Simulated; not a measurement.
# BNH (quartet): correlated methods under varied settings at distance B1–H3 = 2.188 Å

What do other methods and options give for BNH (quartet) at this geometry, and how long do they take?

Computed with an electronic-structure code, Gaussian basis. Level: the settings change from run to run.

19 further runs of the same task are left out: 2 for a known fault of the program, 1 for a mislabelled method, 14 that didn't finish, 2 set aside as unsound or not needed.

**1. What is computed**

The geometry derives from a PBE0/def2-TZVP stationary point (not a proven minimum). One bond is set to the value named and the two fragments are kept rigid.

3 atoms, charge 0, spin multiplicity 4.

Atoms are counted from 1 here; the program's logs count them from 0.

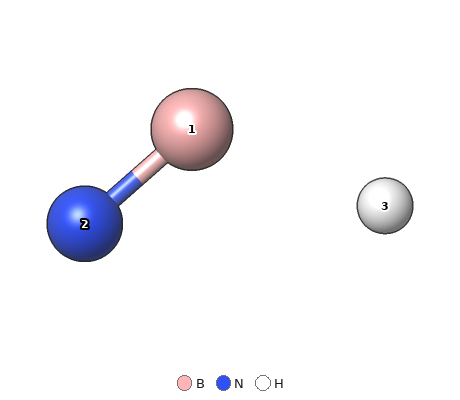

The structure; boron pink, nitrogen blue, hydrogen white; atoms are numbered from 1 in the order of the file.

As a file:

```
B     0.0000   -0.2157    0.7497
N     0.0000    0.0570   -0.7283
H     0.0000    1.5210    2.0806
```

**2. CASSCF(3,4)/cc-pVDZ**

in.yaml

```yaml
crystal:
  periodic: [false, false, false]
  atoms:
    - {symbol: B, position_ang: [0.000000, -0.215653, 0.749651]}
    - {symbol: N, position_ang: [0.000000, 0.057000, -0.728338]}
    - {symbol: H, position_ang: [0.000000, 1.520972, 2.080619]}
basis:
  gaussian: {orbitals: cc-pVDZ}
magnetization: {spin_polarized: false, initial_magnetization: 3}
correlation: {active_space: {window: {electrons: 3, orbitals: 4}, states: [{multiplicity: 4, weights: [1, 0.5, 1, 0.5]}]}}
accuracy: high
output: {forces: true}
```

Started as:

```console
> dft run in.yaml --threads 1 --pin off --events-out ev --progress --plain --max-ram 2393MiB
```

The log of the run:

```text
Functional definition: HF
  name "HF"
  cite "Fock, Z. Phys. 61, 126 (1930) doi:10.1007/BF01340294"
  parent pbe
  exchange = exact_x
  correlation = 0
660 factors; integrals over basis functions are off by at most 2.9e-9 eV
mean field evaluation 1: about -2160.4819 eV, gradient 1.2e1 eV
mean field evaluation 2: about -2160.4837 eV, gradient 1.2e1 eV
mean field evaluation 4: about -2161.5508 eV, gradient 3.9e0 eV
mean field evaluation 8: about -2161.7724 eV, gradient 1.1e0 eV
mean field evaluation 16: about -2162.4096 eV, gradient 2.8e-3 eV
mean field evaluation 32: about -2155.2816 eV, gradient 1.0e1 eV
mean field evaluation 64: about -2161.7245 eV, gradient 9.0e-9 eV
mean field evaluation 96: about -2161.6927 eV, gradient 9.1e-1 eV
mean field evaluation 128: about -2162.4095 eV, gradient 9.6e-2 eV
mean field -2162.40963907 eV, -79.4670885021 hartree, gradient 3.4e-8 eV, S^2 3.750000; 11 other end points of the search recorded, 0 dependent functions left out
reference -2162.40963907 eV, -79.4670885021 hartree; 8, 5 occupied and 25, 28 virtual orbitals, 660 factors
state -2161.49396463 eV, -79.4334380870 hartree
state -2157.92105947 eV, -79.3021362441 hartree
state -2155.06340001 eV, -79.1971191961 hartree
state -2153.57230788 eV, -79.1423225710 hartree
the calculation of the forces begins
Total energy: -2157.43468277 eV, -79.2842622302 hartree
Atom 0 at     0.000000    -0.215653     0.749651 Å, force     0.000000     1.469466     2.868301 eV/Å
Atom 1 at     0.000000     0.057000    -0.728338 Å, force    -0.000000     0.559137    -0.993707 eV/Å
Atom 2 at     0.000000     1.520972     2.080619 Å, force    -0.000000    -2.028603    -1.874594 eV/Å
Dipole moment:    -0.000000    -0.308999    -0.323255 e Å
```

Wall time 1.2 s (1 thread of Arm Neoverse V1, shared host).

From the report: 4 determinants; active occupations (of the averaged states) 0.83, 0.83, 0.67, 0.67.

**3. NEVPT2(9,8)/6-31G***

in.yaml

```yaml
crystal:
  periodic: [false, false, false]
  atoms:
    - {symbol: B, position_ang: [0.000000, -0.215653, 0.749651]}
    - {symbol: N, position_ang: [0.000000, 0.057000, -0.728338]}
    - {symbol: H, position_ang: [0.000000, 1.520972, 2.080619]}
basis:
  gaussian: {orbitals: "6-31G*"}
magnetization: {spin_polarized: false, initial_magnetization: 3}
correlation: {method: sc_nevpt2, electrons: outside_noble_gas, active_space: {window: {electrons: 9, orbitals: 8}}}
scf: {lower_state_search: full}
output: {forces: true}
```

Same command.

The log of the run:

```text
Functional definition: HF
  name "HF"
  cite "Fock, Z. Phys. 61, 126 (1930) doi:10.1007/BF01340294"
  parent pbe
  exchange = exact_x
  correlation = 0
310 factors; integrals over basis functions are off by at most 6.6e-4 eV
mean field evaluation 1: about -2160.0678 eV, gradient 1.4e1 eV
mean field evaluation 2: about -2160.0694 eV, gradient 1.4e1 eV
mean field evaluation 4: about -2161.2700 eV, gradient 4.2e0 eV
mean field evaluation 8: about -2161.4362 eV, gradient 5.6e-1 eV
mean field evaluation 16: about -2162.1157 eV, gradient 1.6e-3 eV
mean field evaluation 32: about -2161.1074 eV, gradient 9.0e0 eV
mean field evaluation 64: about -2161.4997 eV, gradient 4.4e0 eV
mean field evaluation 96: about -2161.4247 eV, gradient 1.4e-1 eV
mean field evaluation 128: about -2120.7524 eV, gradient 8.8e1 eV
mean field evaluation 160: about -2161.4454 eV, gradient 6.8e-1 eV
mean field evaluation 192: about -2162.1157 eV, gradient 7.0e-6 eV
mean field evaluation 224: about -2161.4690 eV, gradient 1.8e-2 eV
mean field -2162.11574424 eV, -79.4562880662 hartree, gradient 5.6e-6 eV, S^2 3.750000; 17 other end points of the search recorded, 0 dependent functions left out
reference -2162.11574424 eV, -79.4562880662 hartree; 8, 5 occupied and 24, 27 virtual orbitals, 310 factors
state -2163.98757544 eV, -79.5250765940 hartree
state -2163.98757544 eV, -79.5250765940 hartree; corrected -2167.14423004 eV, -79.6410815110 hartree
the calculation of the forces begins
Total energy: -2167.14423004 eV, -79.6410815110 hartree
Atom 0 at     0.000000    -0.215653     0.749651 Å, force     0.000000     0.559350    -2.839207 eV/Å
Atom 1 at     0.000000     0.057000    -0.728338 Å, force    -0.000000    -0.331825     3.239838 eV/Å
Atom 2 at     0.000000     1.520972     2.080619 Å, force     0.000000    -0.227525    -0.400632 eV/Å
Dipole moment:    -0.000000    -0.196499     0.192981 e Å
```

Run time: 9 s. Hardware: 1 thread of Arm Neoverse V1, shared host.

From the report: 882 determinants; active occupations 1.99, 1.97, 1.85, 1.02, 1.00, 0.99, 0.15, 0.03.

**4. HF/def2-mTZVP**

in.yaml

```yaml
crystal:
  periodic: [false, false, false]
  atoms:
    - {symbol: B, position_ang: [0.000000, -0.215653, 0.749651]}
    - {symbol: N, position_ang: [0.000000, 0.057000, -0.728338]}
    - {symbol: H, position_ang: [0.000000, 1.520972, 2.080619]}
basis:
  gaussian: {orbitals: def2-mTZVP}
magnetization: {spin_polarized: true, initial_magnetization: 3}
hamiltonian: {xc: hf}
scf: {lower_state_search: off}
output: {forces: true, orbitals: {seedname: orbitals}}
```

The command is unchanged.

The log of the run:

```text
Functional definition: HF
  name "HF"
  cite "Fock, Z. Phys. 61, 126 (1930) doi:10.1007/BF01340294"
  parent pbe
  exchange = exact_x
  correlation = 0
these checks for a lower state are left out or cut short: stability, starts, cluster_reference, orbital_swaps, neighbouring_geometries, increment
367 factors; integrals over basis functions are off by at most 8.6e-4 eV
mean field evaluation 1: about -2161.0699 eV, gradient 1.1e1 eV
mean field evaluation 2: about -2161.0725 eV, gradient 1.1e1 eV
mean field evaluation 4: about -2162.8625 eV, gradient 3.7e0 eV
mean field evaluation 8: about -2163.4907 eV, gradient 6.0e-1 eV
mean field evaluation 16: about -2163.5413 eV, gradient 4.5e-5 eV
mean field -2163.54132267 eV, -79.5086771072 hartree, gradient 1.4e-6 eV, S^2 4.040096; 0 other end points of the search recorded, 0 dependent functions left out
the calculation of the forces begins
reference -2163.54132267 eV, -79.5086771072 hartree; 8, 5 occupied and 33, 36 virtual orbitals, 367 factors
Total energy: -2163.54132267 eV, -79.5086771072 hartree
Atom 0 at     0.000000    -0.215653     0.749651 Å, force     0.000000     0.818320    -0.994691 eV/Å
Atom 1 at     0.000000     0.057000    -0.728338 Å, force     0.000000    -0.209806     1.521360 eV/Å
Atom 2 at     0.000000     1.520972     2.080619 Å, force     0.000000    -0.608514    -0.526668 eV/Å
Dipole moment:    -0.000000    -0.203144     0.019371 e Å
Checks for a lower state left out: stability, starts, cluster_reference, orbital_swaps, neighbouring_geometries, increment
```

Wall time 0.24 s (1 thread of Arm Neoverse V1, shared host).

From the report: ⟨S²⟩ of the determinant 4.040 (pure quartet: 3.75).

**5. NEVPT4(SD)(7,8)/STO-3G**

in.yaml

```yaml
crystal:
  periodic: [false, false, false]
  atoms:
    - {symbol: B, position_ang: [0.000000, -0.215653, 0.749651]}
    - {symbol: N, position_ang: [0.000000, 0.057000, -0.728338]}
    - {symbol: H, position_ang: [0.000000, 1.520972, 2.080619]}
basis:
  gaussian: {orbitals: STO-3G}
magnetization: {spin_polarized: false, initial_magnetization: 3}
correlation: {method: fic_nevpt4_sd, electrons: all, active_space: {window: {electrons: 7, orbitals: 8}}}
scf: {lower_state_search: light}
```

The command is unchanged.

The log of the run:

```text
Functional definition: HF
  name "HF"
  cite "Fock, Z. Phys. 61, 126 (1930) doi:10.1007/BF01340294"
  parent pbe
  exchange = exact_x
  correlation = 0
142 factors; integrals over basis functions are off by at most 2.5e-5 eV
mean field evaluation 1: about -2130.1194 eV, gradient 1.1e1 eV
mean field evaluation 2: about -2130.1527 eV, gradient 1.1e1 eV
mean field evaluation 4: about -2132.1827 eV, gradient 2.4e0 eV
mean field evaluation 8: about -2132.8544 eV, gradient 9.4e-1 eV
mean field evaluation 16: about -2132.9672 eV, gradient 2.0e-4 eV
mean field evaluation 32: about -2130.9894 eV, gradient 1.3e1 eV
mean field evaluation 64: about -2132.1110 eV, gradient 3.4e-1 eV
mean field evaluation 96: about -2132.1099 eV, gradient 4.4e-4 eV
mean field evaluation 128: about -2132.1274 eV, gradient 2.6e-6 eV
mean field -2132.96716940 eV, -78.3850976985 hartree, gradient 1.7e-6 eV, S^2 3.750000; 11 other end points of the search recorded, 0 dependent functions left out
reference -2132.96716940 eV, -78.3850976985 hartree; 8, 5 occupied and 3, 6 virtual orbitals, 142 factors
state -2135.74942888 eV, -78.4873438483 hartree
state -2135.74942888 eV, -78.4873438483 hartree; corrected -2136.01921217 eV, -78.4972582015 hartree
Total energy: -2136.01921217 eV, -78.4972582015 hartree
```

It took 3.6 s on 1 thread of Arm Neoverse V1, shared host.

From the report: 792 determinants; active occupations 1.95, 1.80, 1.04, 0.98, 0.97, 0.18, 0.05, 0.03.

**6. BCCD(T) on ROHF/def2-SVPD**

in.yaml

```yaml
crystal:
  periodic: [false, false, false]
  atoms:
    - {symbol: B, position_ang: [0.000000, -0.215653, 0.749651]}
    - {symbol: N, position_ang: [0.000000, 0.057000, -0.728338]}
    - {symbol: H, position_ang: [0.000000, 1.520972, 2.080619]}
basis:
  gaussian: {orbitals: def2-SVPD}
magnetization: {spin_polarized: false, initial_magnetization: 3}
correlation: {method: bccd_t, electrons: valence}
accuracy: high
output: {forces: true}
```

Launched as before.

The log of the run:

```text
Functional definition: HF
  name "HF"
  cite "Fock, Z. Phys. 61, 126 (1930) doi:10.1007/BF01340294"
  parent pbe
  exchange = exact_x
  correlation = 0
994 factors; integrals over basis functions are off by at most 3.0e-9 eV
mean field evaluation 1: about -2158.3471 eV, gradient 1.2e1 eV
mean field evaluation 2: about -2158.3505 eV, gradient 1.2e1 eV
mean field evaluation 4: about -2159.5026 eV, gradient 4.2e0 eV
mean field evaluation 8: about -2159.7195 eV, gradient 9.4e-1 eV
mean field evaluation 16: about -2160.3851 eV, gradient 2.4e-3 eV
mean field evaluation 32: about -2159.6754 eV, gradient 1.5e-1 eV
mean field evaluation 64: about -2159.7765 eV, gradient 2.6e-6 eV
mean field evaluation 96: about -2159.7764 eV, gradient 7.2e-2 eV
mean field evaluation 128: about -2159.7757 eV, gradient 2.6e-1 eV
mean field evaluation 160: about -2147.3977 eV, gradient 5.5e1 eV
mean field evaluation 192: about -2157.2960 eV, gradient 7.6e-3 eV
mean field evaluation 224: about -2154.5523 eV, gradient 2.2e-1 eV
mean field evaluation 256: about -2154.7637 eV, gradient 2.2e1 eV
mean field evaluation 288: about -2149.4117 eV, gradient 8.1e0 eV
mean field evaluation 320: about -2159.7775 eV, gradient 1.6e-2 eV
mean field evaluation 352: about -2154.7833 eV, gradient 1.2e1 eV
mean field evaluation 384: about -2160.3087 eV, gradient 1.2e0 eV
mean field evaluation 416: about -2157.0547 eV, gradient 1.4e1 eV
mean field -2160.38511683 eV, -79.3926886820 hartree, gradient 9.1e-8 eV, S^2 3.750000; 17 other end points of the search recorded, 0 dependent functions left out
mean field evaluation 448: about -2161.1284 eV, gradient 2.9e-1 eV
mean field evaluation 480: about -2155.0472 eV, gradient 8.0e0 eV
mean field evaluation 512: about -2161.1390 eV, gradient 1.4e-1 eV
determinant -2160.38511683 eV, -79.3926886820 hartree, with singles and doubles -2166.08839134 eV, -79.6022801543 hartree
determinant -2159.77749886 eV, -79.3703591335 hartree, with singles and doubles -2166.02387093 eV, -79.5999090729 hartree
determinant -2159.77650442 eV, -79.3703225885 hartree, with singles and doubles -2166.11477416 eV, -79.6032497052 hartree
determinant -2159.67614527 eV, -79.3666344576 hartree, with singles and doubles -2166.27588470 eV, -79.6091704082 hartree
determinant -2157.29600718 eV, -79.2791659961 hartree, with singles and doubles -2163.86429195 eV, -79.5205460094 hartree
determinant -2154.55138357 eV, -79.1783029389 hartree, with singles and doubles -2161.22815631 eV, -79.4236698115 hartree
determinant -2160.38511683 eV, -79.3926886820 hartree, with singles and doubles -2166.37882123 eV, -79.6129532559 hartree
determinant -2159.77749886 eV, -79.3703591335 hartree, with singles and doubles -2166.04672526 eV, -79.6007489542 hartree
determinant -2159.77650442 eV, -79.3703225885 hartree, with singles and doubles -2166.22158888 eV, -79.6071750736 hartree
determinant -2159.67614527 eV, -79.3666344576 hartree, with singles and doubles -2166.28741286 eV, -79.6095940603 hartree
2 core orbitals not correlated: weight in the atoms' cores, before any rotation towards them, 1.000 or more for the frozen orbitals, at most 0.000 for the correlated occupied ones
reference -2159.67614527 eV, -79.3666344576 hartree; 6, 3 occupied and 40, 43 virtual orbitals, 994 factors
second order -5.62795577 eV of doubles, -0.29161064 eV of singles
cycle   1  -6.60793679 eV  change    3.3e-3 eV  update   3.2e-2
cycle   2  -6.62040117 eV  change   -1.2e-2 eV  update   1.7e-2
cycle   3  -6.61765345 eV  change    2.7e-3 eV  update   9.0e-3
cycle   4  -6.60832600 eV  change    9.3e-3 eV  update   6.4e-3
cycle   5  -6.61118519 eV  change   -2.9e-3 eV  update   5.2e-3
cycle   6  -6.61387506 eV  change   -2.7e-3 eV  update   4.3e-3
cycle   7  -6.61813451 eV  change   -4.3e-3 eV  update   3.6e-3
cycle   8  -6.62521901 eV  change   -7.1e-3 eV  update   2.9e-3
cycle   9  -6.62479597 eV  change    4.2e-4 eV  update   2.0e-3
cycle  10  -6.62881226 eV  change   -4.0e-3 eV  update   1.2e-3
cycle  11  -6.62693232 eV  change    1.9e-3 eV  update   6.8e-4
cycle  12  -6.62675371 eV  change    1.8e-4 eV  update   3.1e-4
cycle  13  -6.62734587 eV  change   -5.9e-4 eV  update   1.8e-4
cycle  14  -6.62703756 eV  change    3.1e-4 eV  update   1.2e-4
cycle  15  -6.62701844 eV  change    1.9e-5 eV  update   7.7e-5
cycle  16  -6.62700483 eV  change    1.4e-5 eV  update   4.1e-5
cycle  17  -6.62699540 eV  change    9.4e-6 eV  update   2.3e-5
cycle  18  -6.62697030 eV  change    2.5e-5 eV  update   1.2e-5
cycle  19  -6.62697439 eV  change   -4.1e-6 eV  update   6.2e-6
cycle  20  -6.62697227 eV  change    2.1e-6 eV  update   3.5e-6
cycle  21  -6.62697137 eV  change    9.1e-7 eV  update   2.1e-6
cycle  22  -6.62697150 eV  change   -1.4e-7 eV  update   1.2e-6
cycle  23  -6.62697188 eV  change   -3.8e-7 eV  update   7.6e-7
cycle  24  -6.62697201 eV  change   -1.2e-7 eV  update   3.7e-7
cycle  25  -6.62697233 eV  change   -3.2e-7 eV  update   2.2e-7
cycle  26  -6.62697232 eV  change    1.0e-8 eV  update   1.3e-7
cycle  27  -6.62697232 eV  change    1.0e-9 eV  update   7.5e-8
cycle  28  -6.62697204 eV  change    2.8e-7 eV  update   1.1e-7
cycle  29  -6.62697201 eV  change    3.1e-8 eV  update   5.1e-8
cycle  30  -6.62697196 eV  change    4.9e-8 eV  update   2.6e-8
cycle  31  -6.62697194 eV  change    1.8e-8 eV  update   1.5e-8
cycle  32  -6.62697193 eV  change    6.6e-9 eV  update   9.2e-9
cycle  33  -6.62697193 eV  change    5.1e-9 eV  update   6.0e-9
cycle  34  -6.62697193 eV  change   -2.2e-9 eV  update   3.7e-9
cycle  35  -6.62697193 eV  change   8.4e-11 eV  update   2.4e-9
cycle  36  -6.62697193 eV  change  -1.4e-10 eV  update   1.9e-9
cycle  37  -6.62697193 eV  change   3.9e-10 eV  update   1.5e-9
cycle  38  -6.62697193 eV  change  -3.5e-10 eV  update   1.3e-9
cycle  39  -6.62697193 eV  change   -1.1e-9 eV  update  8.1e-10
cycle  40  -6.62697193 eV  change  -7.8e-10 eV  update  4.8e-10
perturbative correction -0.29608942 eV, -0.0108810853 hartree
the calculation of the forces begins
Total energy: -2166.59920662 eV, -79.6210522695 hartree
Atom 0 at     0.000000    -0.215653     0.749651 Å, force    -0.000000     0.702824    -2.730829 eV/Å
Atom 1 at     0.000000     0.057000    -0.728338 Å, force     0.000000    -0.321082     3.262327 eV/Å
Atom 2 at     0.000000     1.520972     2.080619 Å, force    -0.000000    -0.381742    -0.531498 eV/Å
Dipole moment:     0.000000    -0.210144     0.168120 e Å
```

Wall time 28 s (1 thread of Arm Neoverse V1, shared host); peak memory 0.41 GiB.

From the report: correlation -6.9231 eV; largest double amplitude 0.08.

**7. All runs side by side**

| level | correlated | functions | energy (eV) | time |
| --- | --- | --- | --- | --- |
| CASSCF(3,4)/cc-pVDZ (mean of several states) |  | 33 | -2157.4347 | 1.2 s |
| NEVPT2(9,8)/6-31G* | outside noble gas | 32 | -2167.1442 | 9 s |
| HF/def2-mTZVP |  | 41 | -2163.5413 | 0.24 s |
| NEVPT4(SD)(7,8)/STO-3G | all | 11 | -2136.0192 | 3.6 s |
| BCCD(T) on ROHF/def2-SVPD | valence | 48 | -2166.5992 | 28 s |

**8. Results**

| quantity | value |
| --- | --- |
| runs | 5 |
| quickest | HF/def2-mTZVP, 0.24 s |
| slowest | BCCD(T) on ROHF/def2-SVPD, 28 s |

In words: Total energies in different bases, with other cores or another treatment of relativity can't be set against each other. BCCD(T) on ROHF/def2-SVPD took 115 times as long as HF/def2-mTZVP; the jobs differ in more than the method.
